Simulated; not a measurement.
## As2O3 (layers cut from the bulk crystal): band gap by G0W0 on PBE

How far does one-shot GW move the PBE gap of As2O3 (layers cut from the bulk crystal)?

Method: PBE, then G0W0 on it, plane waves, PAW.

## (1) The starting structure

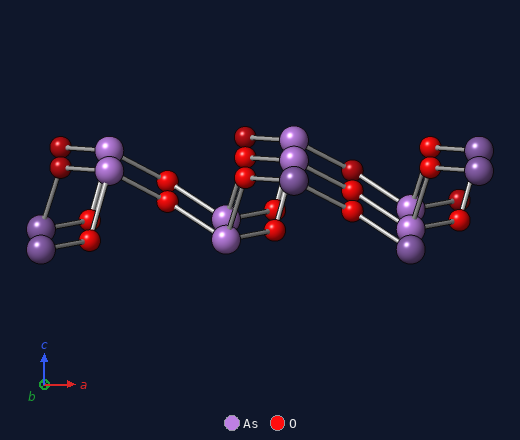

The starting structure, seen nearly edge on (arsenic purple, oxygen red). 1×2×1 cells are drawn. Some periodic images of atoms are drawn too.

The cell holds 10 atoms: 4 As and 6 O. Cell: a = 8.659 Å, b = 4.534 Å, c = 26.400 Å, α = 90.0°, β = 90.0°, γ = 90.0°. It derives from As2O3. Vacuum lies along c.

The structure was relaxed with PBE-D3(BJ). The runs that relaxed it are not among those shown. The Coulomb interaction is cut off across the vacuum.

## (2) Bands along the symmetry lines

Levels along a band path, at the cheap level, show where the edges lie and whether the meshes to come will hold them.

This step: DFT, PBE, plane waves, PAW; PAW set soft_1.

File input.yaml:

```yaml
crystal:
  lattice:
    - [8.6588920235, 0.0, 0.0]
    - [0.0, 4.533718059, 0.0]
    - [0.0, 0.0, 26.4]
  atoms:
    - { symbol: As, position: [0.376900901, 0.3896204861, 0.4692632391] }
    - { symbol: O, position: [1.0079575787, 0.1956647262, 0.4719680831] }
    - { symbol: O, position: [0.5085767173, 0.6955121836, 0.4720436239] }
    - { symbol: O, position: [0.2187790105, 0.5841297016, 0.4997509799] }
    - { symbol: As, position: [0.8763554928, 0.8896309025, 0.4694412533] }
    - { symbol: As, position: [0.0611713772, 0.3896309025, 0.5305587467] }
    - { symbol: O, position: [0.7187478595, 0.0841297016, 0.5002490201] }
    - { symbol: O, position: [0.4289501527, 0.1955121836, 0.5279563761] }
    - { symbol: O, position: [0.9295692913, 0.6956647262, 0.5280319169] }
    - { symbol: As, position: [0.560625969, 0.8896204861, 0.5307367609] }
  periodic: [true, true, false]
kpoints:
  mp_grid: { grid: [2, 4, 1] }
  band_path:
    path: [[0, 0, 0], [0.5, 0, 0], [0.5, 0.5, 0], [0, 0.5, 0], [0, 0, 0]]
    npoints: 10
hamiltonian:
  xc: pbe
  pseudopotentials: { kind: paw, paw: { folder: soft_1 } }
scf:
  occupations: { method: fermi_dirac, width: 0.02 }
  n_extra_bands: 7
output:
  eigenvalues: true
  write_density: true
  write_potential: true
  elf: true
  volumetric_format: npy
```

Command:

```console
$ dft run input.yaml --threads 4 --pin off --max-ram 17510MiB --backend cpu --events-out ev --progress --plain --runs-dir out
```

Numbers of over 12 decimals in the logs are rounded to 6 here.

Log:

```text
scf.n_extra_bands = 7 over 48 filled bands (N_el = 96.0): the run solves 55 bands
Engine: dft, x86_64-unknown-linux-gnu
Pseudopotentials: kind: paw
Pseudopotential: As, paw, valence charge 15, recommended cutoff 420 eV (normal), soft_1/As.paw
Pseudopotential: O, paw, valence charge 6, recommended cutoff 420 eV (normal), soft_1/O.paw
Functional definition: PBE
  parameter kappa = 0.804
  parameter beta = 0.066725
  exchange = pbe_x(kappa = kappa, mu = beta*pi^2/3)
  correlation = pbe_c(beta = beta)
Crystal: 10 atoms, lattice volume = 1036.384 Å³
Basis set: ecut = 420 eV, 20291 PW (Γ)
Bands: 55, of which v1, the nominal top of the filled ones, is band 48 counted from 1 (47 counted from 0)
Symmetry: 2 space group operations
Space group: P21 (ITA 4), of the structure as read, at distance tolerance 1.0e-4 Å
k-points: 6 of 8 (time reversal used)
Non-local potential: As, projectors of the file, l = 0: 2, l = 1: 2, l = 2: 3, l = 3: 1
Non-local potential: O, projectors of the file, l = 0: 2, l = 1: 2, l = 2: 1
PAW form: soft (Blöchl's): semilocal exchange-correlation on the pseudo side does not see the compensation charge
PAW one-centre angular grid: As, 590 points (default); XC on 64 Gauss nodes
PAW one-centre angular grid: O, 110 points (default); XC on 64 Gauss nodes
Initial density: superposition of atomic densities (neutral atoms: chi_scale 0, normalization atom)
Initial wavefunctions: pseudopotential atomic-orbital guess
Functional: x = pbe(κ = 0.804, μ = 0.219515), c = pbe(β = 0.066725)
SCF iter   1: F=—  HF=-22835.738271 eV  |F-HF|=—  |Δ(HF+E_count)|=         —  Δρ=5.82e-2  dr2=3.54e1  ethr=3.10e-3  ⟨swp⟩=9.5  Hψ=1383  notcnv=0
preconditioner: auto → Resta (q_TF=auto, 1.835 Å⁻¹)  ε∞=1.5  [insulator: Δε(μ)=5.092 eV  Ē_g=10.321 eV  σ=0.020 eV  W_gap=1.00  n_scr=120 (ndim 8)  ℏωp=7.7 eV  f_vac=0.798  D(μ)=0.00/eV (n_scr^D=0)  ε∞_Penn≈1.5  vacuum switching on, ρ_ref=7.7e-3 e/Å³]
SCF iter   2: F=—  HF=-22828.568759 eV  |F-HF|=—  |Δ(HF+E_count)|=    7.17e0  Δρ=3.83e-2  dr2=9.30e0  ethr=3.10e-3  ⟨swp⟩=4.0  Hψ=766  notcnv=0  defer=7
SCF iter   3: F=—  HF=-22826.405066 eV  |F-HF|=—  |Δ(HF+E_count)|=    2.16e0  Δρ=9.16e-3  dr2=5.00e-1  ethr=3.10e-3  ⟨swp⟩=3.5  Hψ=632  notcnv=0  defer=7
SCF iter   4: F=—  HF=-22826.356208 eV  |F-HF|=—  |Δ(HF+E_count)|=   4.89e-2  Δρ=3.72e-3  dr2=1.35e-1  ethr=5.21e-4  ⟨swp⟩=3.3  Hψ=637  notcnv=0  defer=7
SCF iter   5: F=—  HF=-22826.332656 eV  |F-HF|=—  |Δ(HF+E_count)|=   2.36e-2  Δρ=1.61e-3  dr2=2.53e-2  ethr=1.41e-4  ⟨swp⟩=3.0  Hψ=553  notcnv=0  defer=7
SCF iter   6: F=—  HF=-22826.327298 eV  |F-HF|=—  |Δ(HF+E_count)|=   5.36e-3  Δρ=3.23e-4  dr2=5.67e-4  ethr=2.63e-5  ⟨swp⟩=2.5  Hψ=528  notcnv=0  defer=7
SCF iter   7: F=—  HF=-22826.327532 eV  |F-HF|=—  |Δ(HF+E_count)|=   2.34e-4  Δρ=1.32e-4  dr2=1.99e-4  ethr=5.91e-7  ⟨swp⟩=3.3  Hψ=634  notcnv=0  defer=7
SCF iter   8: F=—  HF=-22826.327495 eV  |F-HF|=—  |Δ(HF+E_count)|=   3.72e-5  Δρ=2.28e-5  dr2=5.97e-6  ethr=2.07e-7  ⟨swp⟩=2.3  Hψ=472  notcnv=0  defer=7
SCF iter   9: F=—  HF=-22826.327499 eV  |F-HF|=—  |Δ(HF+E_count)|=   3.97e-6  Δρ=1.05e-5  dr2=1.03e-6  ethr=6.22e-9  ⟨swp⟩=3.2  Hψ=652  notcnv=0  defer=7
SCF iter  10: F=—  HF=-22826.327499 eV  |F-HF|=—  |Δ(HF+E_count)|=   1.39e-7  Δρ=4.71e-6  dr2=1.93e-7  ethr=1.08e-9  ⟨swp⟩=2.3  Hψ=486  notcnv=0  defer=7
SCF iter  11: F=-22826.327499 eV  HF=-22826.327499 eV  |F-HF|=1.22e-9  |Δ(HF+E_count)|=   1.89e-8  Δρ=1.07e-6  dr2=8.21e-9  ethr=1.04e-10  ⟨swp⟩=15.8  Hψ=1291  notcnv=0
SCF 1 converged in 11 iterations: F = -22826.327499 eV  dr2 = 8.21e-9
  greatest PAW one-centre occupation: 1.000 electrons in one spin orbital (limit 2), on the As atom at site 5 (counted from 0), in its partial waves of l = 2
NSCF: frozen V_eff on 41 k-points
WARN: The output density's exchange-correlation potential varies sharply where the density is thin. Do not read a vacuum level from v_tot or v_xc, or from such a field of the output density. On a cell that repeats whose density bears no net charge and no dipole along the vacuum's axis use v_es (v_loc + v_h of the components); under efield.dipole_correction with no amplitude use v_es + v_field, which holds any externa [...]
SCF converged after 11 iterations
Free energy (F): -22826.327499 eV
Harris-Foulkes:  -22826.327499 eV  (|F-HF|=1.22e-9)
Internal energy: -22826.327499 eV  (E = F + TS)
E sigma→0 (E₀):  -22826.327499 eV
Fermi energy:    -4.048625 eV
--- Per-component energies (eV) ---
  E_band       = -2396.297748
  E_kinetic    = 1391.283574
  E_local      = -131266.471240  (includes V_loc(G=0)·N_el)
  E_nonlocal   = -1250.173239
  E_hartree    = 65139.629951
  E_xc         = -705.142817
  E_vxc        = -834.726722  (∫ρ·V_xc dr)
  E_paw        = -9033.731892  (= ΣΔE_a)
  E_vpaw       = -715.477423  (= ΣTr[D̂ρ^β])
  E_aug_tail   = 0.004533  (compensation charges beyond the density's cutoff)
  E_ewald      = 52898.273632
  E_smearing   = -0.000000  (= −TS)
  E_closure    = -0.000000  (closes the sum)
  Σ components = -22826.327499   (vs F -22826.327499, Δ=0.00e0)
--- Band table (eV; the first three rows and the last of 6) ---
  k-point 0: bands = [... 44 lower, -7.2892, -7.0968, -6.7519, -6.0627, -2.0344, -1.7542 (-1.7542°), -1.6617 (-1.6616°), -1.4301 (-1.4301°), ... 3 higher]
  k-point 1: bands = [... 44 lower, -7.3170, -6.9878, -6.9864, -6.3825, -1.7907, -1.5965, -1.5167 (-1.5167°), -1.3956 (-1.3956°), ... 3 higher]
  k-point 2: bands = [... 44 lower, -7.2416, -7.2416, -6.8474, -6.8474, -1.6963, -1.6963, -1.1910, -1.1910, ... 3 higher]
  k-point 5: bands = [... 44 lower, -7.3769, -7.3769, -6.7789, -6.7789, -1.4915, -1.4915, -1.1917, -1.1917, ... 3 higher]
  ° read free of the cell's end (the report's vacuum.weakly_bound_levels)
```

Elapsed: 18 s, on 4 threads of Intel Xeon 6975P-C (Granite Rapids), shared host; peak memory 2.5 GiB; 69 s of CPU time.

Numbers from this step:

```yaml
filled_bands: 48
gap: 4.028 eV
valence_top_at: Γ
conduction_bottom_at: Γ
least_direct_gap: 4.028 eV
cell_height: 26.40 Å
thickness_between_outer_atoms: 1.623 Å
ionisation_potential_top_face: 6.063 eV
electron_affinity_top_face: 2.034 eV
```

The gap is direct, at Γ.

The electronic bands at the labelled points (eV, zero at the top of the highest nominally filled band):

```
point  band 45  band 46  band 47  band 48  band 49  band 50  band 51  band 52
    Γ    -1.23    -1.03    -0.69     0.00     4.03     4.31     4.40     4.63
    X    -1.13    -1.12    -0.28    -0.28     4.14     4.14     4.52     4.52
    S    -1.31    -1.31    -0.72    -0.72     4.57     4.57     4.87     4.87
    Y    -1.18    -1.18    -0.78    -0.78     4.37     4.37     4.87     4.87
    Γ    -1.23    -1.03    -0.69     0.00     4.03     4.31     4.40     4.63
```

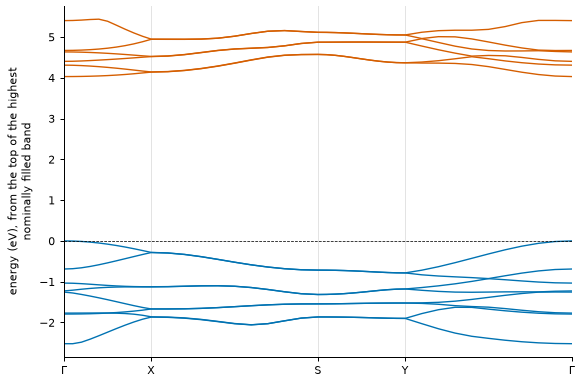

Electronic bands along the path; lines of filled and empty bands in two colours.

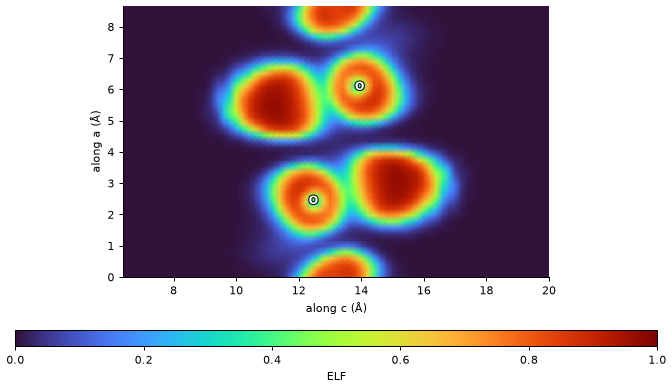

ELF in the ca plane at fractional y = 0.196, with atoms of O within 0.2 Å of it. It is the smooth field of the valence electrons, not physical close to the nuclei. The map starts off the cell's origin, so that atoms lie inside it. The far vacuum is left out of the map.

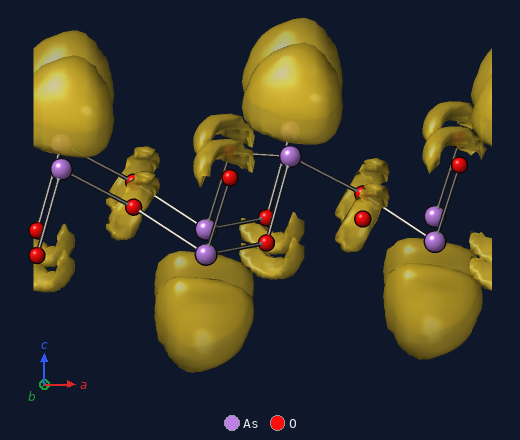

Surface of ELF = 0.85. 1×2×1 cells are drawn. Bonds to atoms that aren't drawn are left out.

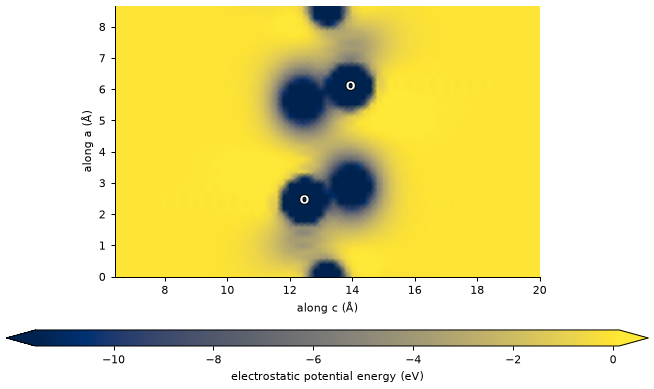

Electrostatic potential energy in the ca plane at fractional y = 0.196, with atoms of O within 0.2 Å of it. With pseudopotentials it is smooth inside the atoms' cores, unlike the true potential. The map starts off the cell's origin, so that atoms lie inside it. The far vacuum is left out of the map.

## (3) The quasiparticle correction

G0W0 replaces the xc potential by the self-energy, built once from these orbitals. Only a window of levels is corrected, while the sums run over the empty bands that the input names. This step takes PAW set soft_1 files.

This step: G0W0 on PBE, plane waves, PAW; PAW set soft_1.

Changes to input.yaml since step 2:

```diff
@@ -19,5 +19,2 @@
   mp_grid: { grid: [2, 4, 1] }
-  band_path:
-    path: [[0, 0, 0], [0.5, 0, 0], [0.5, 0.5, 0], [0, 0.5, 0], [0, 0, 0]]
-    npoints: 10
 hamiltonian:
@@ -26,9 +23,9 @@
 scf:
-  occupations: { method: fermi_dirac, width: 0.02 }
-  n_extra_bands: 7
-output:
-  eigenvalues: true
-  write_density: true
-  write_potential: true
-  elf: true
-  volumetric_format: npy
+  occupations: { method: fixed }
+  convergence: { dr2_threshold: 1.0e-10 }
+gw:
+  n_empty_bands: 832
+  ecut_chi: 50.0
+  qp_bands: [v3, c3]
+  qp_kpoints: band_edges
+  screening: { model: contour_deformation }
```

Log:

```text
[...]
Crystal: 10 atoms, lattice volume = 1036.384 Å³
Basis set: ecut = 420 eV, 20291 PW (Γ)
Bands: 58, of which v1, the nominal top of the filled ones, is band 48 counted from 1 (47 counted from 0)
Symmetry: 2 space group operations
[...]
k-points: 6 of 8 (time reversal used)
[...]
SCF iter   1: F=—  HF=-22835.739137 eV  |F-HF|=—  |Δ(HF+E_count)|=         —  Δρ=5.82e-2  dr2=3.53e1  ethr=3.10e-3  ⟨swp⟩=5.8  Hψ=1227  notcnv=0  defer=35
[...]
SCF iter  14: F=-22826.327499 eV  HF=-22826.327499 eV  |F-HF|=1.53e-10  |Δ(HF+E_count)|=  1.53e-10  Δρ=6.59e-8  dr2=3.99e-11  ethr=1.00e-12  ⟨swp⟩=3.0  Hψ=946  notcnv=0
SCF 1 converged in 14 iterations: F = -22826.327499 eV  dr2 = 3.99e-11
[...]
NSCF: frozen V_eff on 6 k-points
G₀W₀ screening: q 1/6
[... further progress lines ...]
SCF converged after 14 iterations
Free energy (F): -22826.327499 eV
[...]
Internal energy: -22826.327499 eV  (E = F + TS)
E sigma→0 (E₀):  -22826.327499 eV
Fermi energy:    -6.062740 eV
[...]
--- Band table (eV; the first three rows and the last of 6) ---
  k-point 0: bands = [... 44 lower, -7.2892, -7.0968, -6.7519, -6.0627, -2.0344, -1.7542 (-1.7542°), -1.6617 (-1.6616°), -1.4301 (-1.4301°), ... 6 higher]
  k-point 1: bands = [... 44 lower, -7.3170, -6.9878, -6.9864, -6.3825, -1.7907, -1.5966, -1.5167 (-1.5167°), -1.3956 (-1.3956°), ... 6 higher]
  k-point 2: bands = [... 44 lower, -7.2416, -7.2416, -6.8475, -6.8475, -1.6963, -1.6963, -1.1910, -1.1910, ... 6 higher]
  k-point 5: bands = [... 44 lower, -7.3769, -7.3769, -6.7790, -6.7790, -1.4916, -1.4916, -1.1917, -1.1917, ... 6 higher]
  ° read free of the cell's end (the report's vacuum.weakly_bound_levels)
--- G₀W₀: contour deformation, 5 samples at zero and on the imaginary axis and 1 off it, 8 q-points, 832 empty bands' worth ---
  eigenvalues of the whole cell's RPA ε∞ on this k-mesh (on a slab, of 1 + 4πα/V) = 1.1114, 1.4192, 1.4483; static W/v taken at q = 0 is 0.798016
  gw.qp_kpoints: band_edges: 5 of 6 stored k-points solved, in 1 pass; an edge of the gap read off the rows below is read off those points alone
    valence top: of the k-points left out ik 5 came nearest to being solved in a further pass, in band 48 (counted from 1, as in the quasiparticle table): it holds the edge there only if its correction is more favourable than any solved in that band by at least 0.716 eV; those differ by 0.127 eV
    conduction bottom: of the k-points left out ik 5 came nearest to being solved in a further pass, in band 50 (counted from 1, as in the quasiparticle table): it holds the edge there only if its correction is more favourable than any solved in that band by at least 0.406 eV; those differ by 0.131 eV
    ik  band        ε_KS         Σx   Σc(E_QP)       V_xc       Z   E_QP_lin       E_QP  E_QP is
     0    46     -7.0968   -24.0309     3.8510   -18.9993  0.7667    -8.3033    -8.2773  root
     0    47     -6.7519   -21.6733     2.6109   -17.9363  0.7878    -7.8977    -7.8781  root
     0    48     -6.0627   -22.4452     2.6412   -18.7769  0.7893    -7.1044    -7.0898  root
     0    49     -2.0344    -9.1571    -2.8790   -13.7039  0.8231    -0.3274    -0.3666  root
     0    50     -1.7542    -7.3711    -2.5938   -11.4956  0.8417    -0.1922    -0.2236  root
     0    51     -1.6617    -9.3382    -2.9815   -14.0447  0.8175     0.1077     0.0633  root
     1    46     -6.9878   -21.8955     2.8116   -17.9274  0.7832    -8.1662    -8.1442  root
     1    47     -6.9864   -24.0253     3.7072   -19.1699  0.7694    -8.1583    -8.1347  root
     1    48     -6.3825   -22.3614     2.7780   -18.5023  0.7859    -7.4812    -7.4636  root
     1    49     -1.7907    -9.3496    -2.8441   -13.8716  0.8207    -0.0716    -0.1128  root
     1    50     -1.5966    -7.6562    -2.6033   -11.7941  0.8380    -0.0296    -0.0620  root
     1    51     -1.5167    -9.1254    -2.9638   -13.8028  0.8213     0.2410     0.1968  root
     2    46     -7.2416   -22.7153     3.2880   -18.2411  0.7756    -8.4526    -8.4278  root
     2    47     -6.8475   -22.7772     3.1859   -18.4373  0.7775    -8.0244    -8.0015  root
     2    48     -6.8475   -22.7772     3.1859   -18.4373  0.7775    -8.0244    -8.0015  root
     2    49     -1.6963    -9.1957    -2.8726   -13.7296  0.8248     0.0040    -0.0350  root
     2    50     -1.6963    -9.1957    -2.8726   -13.7296  0.8248     0.0040    -0.0350  root
     2    51     -1.1910    -8.2260    -2.8609   -12.6997  0.8282     0.4605     0.4218  root
     3    46     -7.1870   -24.1617     3.8246   -19.1732  0.7684    -8.3755    -8.3508  root
     3    47     -6.3477   -22.2554     2.6975   -18.4867  0.7875    -7.4358    -7.4189  root
     3    48     -6.3451   -22.2552     2.6961   -18.4881  0.7875    -7.4329    -7.4160  root
     3    49     -1.9248    -8.5096    -2.8600   -13.0041  0.8290    -0.2530    -0.2904  root
     3    50     -1.9209    -8.5101    -2.8582   -13.0021  0.8290    -0.2498    -0.2872  root
     3    51     -1.5447    -9.2144    -2.7308   -13.6118  0.8206     0.1626     0.1219  root
     4    46     -7.1741   -24.1686     3.7423   -19.2866  0.7694    -8.3369    -8.3138  root
     4    47     -6.5854   -22.4346     2.8996   -18.4244  0.7833    -7.7155    -7.6960  root
     4    48     -6.5845   -22.4290     2.8967   -18.4217  0.7833    -7.7145    -7.6950  root
     4    49     -1.7076    -8.7056    -2.7718   -13.0989  0.8266    -0.0484    -0.0861  root
     4    50     -1.7023    -8.7086    -2.7718   -13.1018  0.8266    -0.0432    -0.0809  root
     4    51     -1.3598    -9.2524    -2.7890   -13.7302  0.8197     0.3726     0.3289  root
```

Wall time 7.1 min (4 threads); peak memory 11 GiB; 27 min of CPU time.

This step gave:

```yaml
bands_summed: 880
plane_waves_in_the_screening_matrix: 843
q_points_in_the_mesh: 8
g0w0_gap_on_the_mesh: 6.723 eV
k_of_the_valence_top: 0, 0, 0
k_of_the_conduction_bottom: 0, 0, 0
starting_gap_on_the_mesh: 4.028 eV
z_at_the_valence_top: 0.7893
z_at_the_conduction_bottom: 0.8231
least_direct_g0w0_gap_on_the_computed_points: 6.723 eV
```

The gap on the mesh goes from 4.03 eV to 6.72 eV, a correction of +2.69 eV. Between the two edge states, bare exchange in place of the xc potential would open the gap by 8.22 eV, and correlation takes back 5.52 eV.

Limits: finite bands, cutoff and mesh; coarse mesh for a sheet; no spin-orbit coupling. v1 is the top filled band, c1 the lowest empty one. Levels before and after the correction, in eV, zero at the valence-band top of each column:

```
           conduction bottom  valence top
Kohn-Sham               4.03         0.00
     G0W0               6.72         0.00
```

```
           level  occupation  energy (eV)
Kohn-Sham   Γ v3           2       -1.034
Kohn-Sham   Γ v2           2       -0.689
Kohn-Sham   Γ v1           2        0.000
Kohn-Sham   Γ c1           0        4.028
Kohn-Sham   Γ c2           0        4.308
Kohn-Sham   Γ c3           0        4.401
     G0W0   Γ v3           2       -1.188
     G0W0   Γ v2           2       -0.788
     G0W0   Γ v1           2        0.000
     G0W0   Γ c1           0        6.723
     G0W0   Γ c2           0        6.866
     G0W0   Γ c3           0        7.153
```

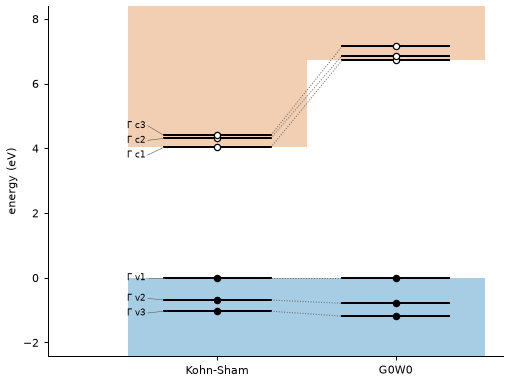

Levels before and after the correction. Shaded: valence and conduction bands. Filled marks are occupied levels, open marks empty ones.

How the two edges are built up, in eV (the quasiparticle level is the starting level plus Σx plus Σc less Vxc):

```
 run               edge  start      Σx     Σc     Vxc     Z     QP
G0W0        valence top  -6.06  -22.45   2.64  -18.78  0.79  -7.09
G0W0  conduction bottom  -2.03   -9.16  -2.88  -13.70  0.82  -0.37
```

(Part 1 of 2 ends here.)

[Paths, hosts, dates, memory and timing lines, banners, echoed tables and standing remarks are left out of the program output.]

[Logs are printed without paths, hosts, clocks, repeated set-up lines and the standing remarks that a program may print on its own settings, such as how far it seeks lower states.]

[Runs of the session that timed out or met a known fault of the program may be left out.]

[Cells called generated may have been cut or substituted from an entry of the Crystallography Open Database or the Materials Project.]

[Hosts, paths, dates, database ids (printed as entryN), source tags and the programs' standing remarks are cut or masked in the printed files.]
